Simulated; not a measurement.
# NaI: how well the lattice conducts heat

NaI, cubic, space group Fm3̄m (No. 225), with a = 6.261 Å. LDA force constants from the program, at the computed lattice constants; third-order terms from a 3 × 3 × 3 supercell, between atoms up to 4.6 Å apart, 17 × 17 × 17 phonon wavevectors.

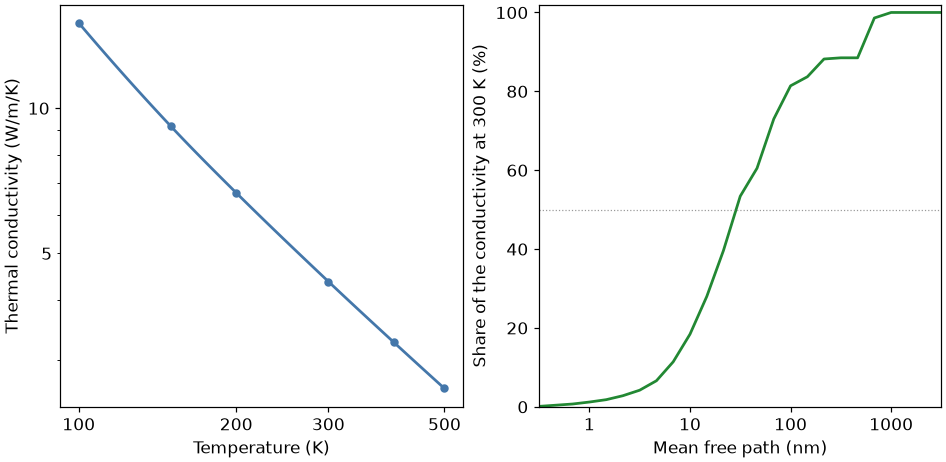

At 300 K the lattice conducts 4.4 W/m/K. From 300 K up the conductivity falls as T to the power −1.00, close to the 1/T that scattering between three phonons gives. In the relaxation-time approximation half of the heat at 300 K is carried by phonons with mean free paths under 27 nm. A film or grain of 30 nm would therefore conduct clearly worse than the bulk. Steps at the longest paths come from the finite mesh of wavevectors. Three-phonon scattering is included, solved beyond the relaxation-time approximation. Four-phonon processes, which would lower the values, aren't included, nor are surfaces and defects, which limit real samples at low temperature.

Run time: 10 min on 16 threads of Intel Xeon 6975P-C (Granite Rapids), shared host (finite-displacement phonons and thermal conductivity, LDA, NaI, 2 atoms in the unit cell, k-mesh 6×6×6, cutoff 420 eV, q-mesh 6×6×6, third-order supercell 3×3×3, dense mesh 17×17×17).
